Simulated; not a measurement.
**Atomic calculation, with input and output: I**

The neutral iodine atom in the configuration [Kr] 4d10 5s1 5p6 (high spin). Computed at this level: scalar-relativistic Kohn-Sham, PBE, spin-polarised, spherical densities, finite nucleus (the in-house radial solver).

**The input**
```
Z 53
configuration [Kr] 4d10 5s1 5p6
relativity scalar-relativistic
functional pbe,pbe
spin polarised
nucleus finite rms 4.75 fm
c 137.035999084
```

Energies in input and log are in hartree, lengths in bohr (the nuclear radius in fm).

Hardware: 1 CPU thread, shared host.

**Output**
```
1s      1   1.0000       -1212.13322169
2s      1   1.0000        -187.32422318
2p      1   3.0000        -168.14147233
3s      1   1.0000         -37.84990879
3p      1   3.0000         -31.63294636
3d      1   5.0000         -22.32116504
4s      1   1.0000          -6.68877796
4p      1   3.0000          -4.74047664
4d      1   5.0000          -1.89978965
5s      1   1.0000          -0.68047928
5p      1   3.0000          -0.29126778
1s      2   1.0000       -1212.13107635
2s      2   1.0000        -187.32301151
2p      2   3.0000        -168.14013156
3s      2   1.0000         -37.84794554
3p      2   3.0000         -31.63091512
3d      2   5.0000         -22.31928814
4s      2   1.0000          -6.68454368
4p      2   3.0000          -4.73566900
4d      2   5.0000          -1.89154668
5s      2   0.0000          -0.65087729
5p      2   3.0000          -0.26825913
Etot -7115.788229050338
Ekin 7468.570183341327
Encl -17214.894634814107
Eh 2811.4951824433374
Exc -180.95896002089387
err 3.0512483574059665e-09
it 16
```

**Orbitals**

| orbital | occupation | energy (eV) | ⟨r⟩ (bohr) | outer maximum (bohr) |
| --- | --- | --- | --- | --- |
| 1s up | 1 | −32983.8 | 0.02722 | 0.0175 |
| 1s down | 1 | −32983.8 | 0.02722 | 0.0175 |
| 2s up | 1 | −5097.4 | 0.1172 | 0.0991 |
| 2s down | 1 | −5097.3 | 0.1172 | 0.0991 |
| 2p up | 3 | −4575.4 | 0.1025 | 0.0795 |
| 2p down | 3 | −4575.3 | 0.1025 | 0.0795 |
| 3s up | 1 | −1029.9 | 0.3141 | 0.286 |
| 3s down | 1 | −1029.9 | 0.3141 | 0.286 |
| 3p up | 3 | −860.776 | 0.3121 | 0.279 |
| 3p down | 3 | −860.721 | 0.3121 | 0.279 |
| 3d up | 5 | −607.390 | 0.2886 | 0.232 |
| 3d down | 5 | −607.339 | 0.2886 | 0.232 |
| 4s up | 1 | −182.011 | 0.7400 | 0.681 |
| 4s down | 1 | −181.896 | 0.7398 | 0.681 |
| 4p up | 3 | −128.995 | 0.7919 | 0.715 |
| 4p down | 3 | −128.864 | 0.7914 | 0.715 |
| 4d up | 5 | −51.696 | 0.9209 | 0.778 |
| 4d down | 5 | −51.472 | 0.9184 | 0.778 |
| 5s up | 1 | −18.517 | 1.944 | 1.70 |
| 5s down | 0 | −17.711 | 1.958 | 1.70 |
| 5p up | 3 | −7.926 | 2.413 | 2.00 |
| 5p down | 3 | −7.300 | 2.461 | 2.02 |

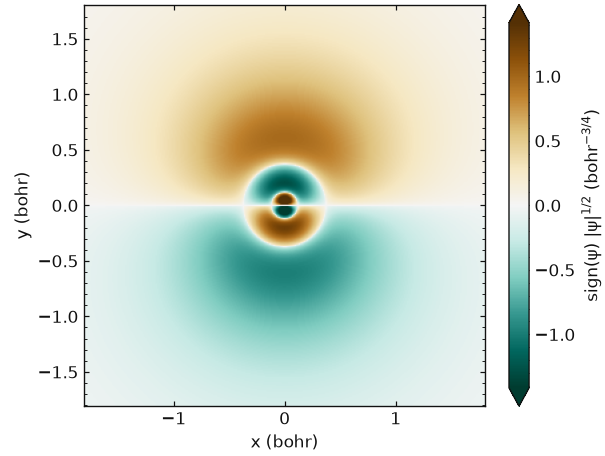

Figure 1. The 4p(y) orbital of up spin. In the xy plane through the nucleus, the colour gives the signed square root of ψ. The radial function comes from the spherical calculation and is multiplied by a real spherical harmonic; the overall sign is chosen so that the largest lobe of P(r) is positive; at the scalar-relativistic level it is the large component. It has the nodal plane xz and 2 radial nodes, at r = 0.120 and 0.374 bohr. The outermost maximum of P² lies at 0.715 bohr, ⟨r⟩ = 0.792 bohr, 90 % of the charge lies within 1.16 bohr, and the eigenvalue is −129.0 eV, with 3 electrons in the shell for this spin.

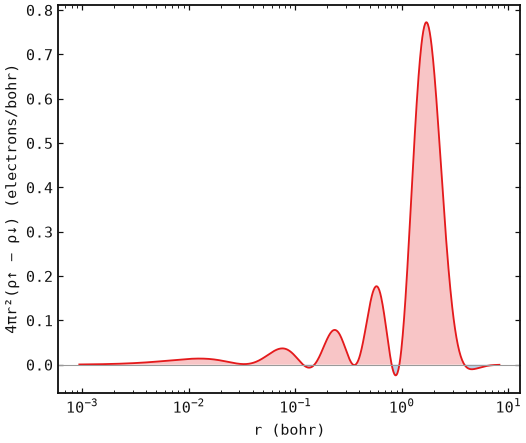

Figure 2. The radial spin density. The curve integrates to 1 unpaired electron, held by 5s (+1). Its largest value, 0.772 electrons/bohr, lies near r = 1.7 bohr. Regions of the opposite sign hold 0.021 electrons in all, from the polarisation of filled shells.

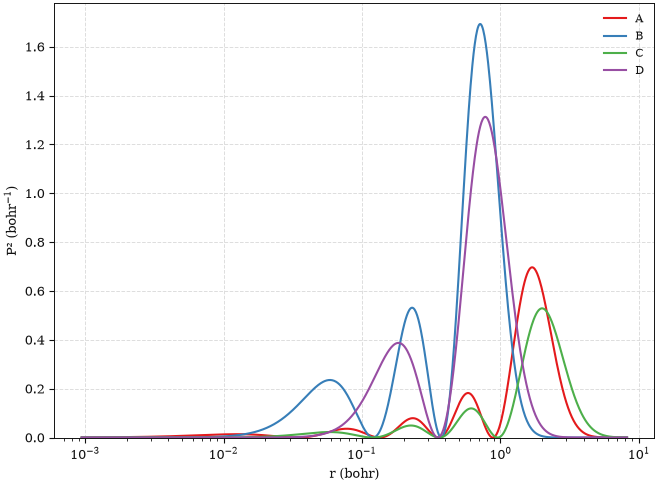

Figure 3. The radial probability densities P² of 4d up, 4p up, 5s up and 5p up. A is 5s up; B is 4p up; C is 5p up; D is 4d up. 4p up: outer maximum at 0.715 bohr, ⟨r⟩ = 0.792 bohr, 2 nodes, eigenvalue −129.0 eV; 4d up: outer maximum at 0.778 bohr, ⟨r⟩ = 0.921 bohr, 1 node, eigenvalue −51.7 eV; 5s up: outer maximum at 1.70 bohr, ⟨r⟩ = 1.94 bohr, 4 nodes, eigenvalue −18.5 eV; 5p up: outer maximum at 2.00 bohr, ⟨r⟩ = 2.41 bohr, 3 nodes, eigenvalue −7.93 eV.

**Key numbers**

```
                       quantity                value
                        outcome            converged
                   total energy   −7115.7882 hartree
                 kinetic energy    7468.5702 hartree
        electron–nucleus energy  −17214.8946 hartree
                 Hartree energy    2811.4952 hartree
    exchange–correlation energy  −180.958960 hartree
radius at density 0.001 e/bohr³            4.55 bohr
                 SCF iterations                   16
```

Run time: the run behind this took 0.21 s of wall time on one thread (processor not recorded).
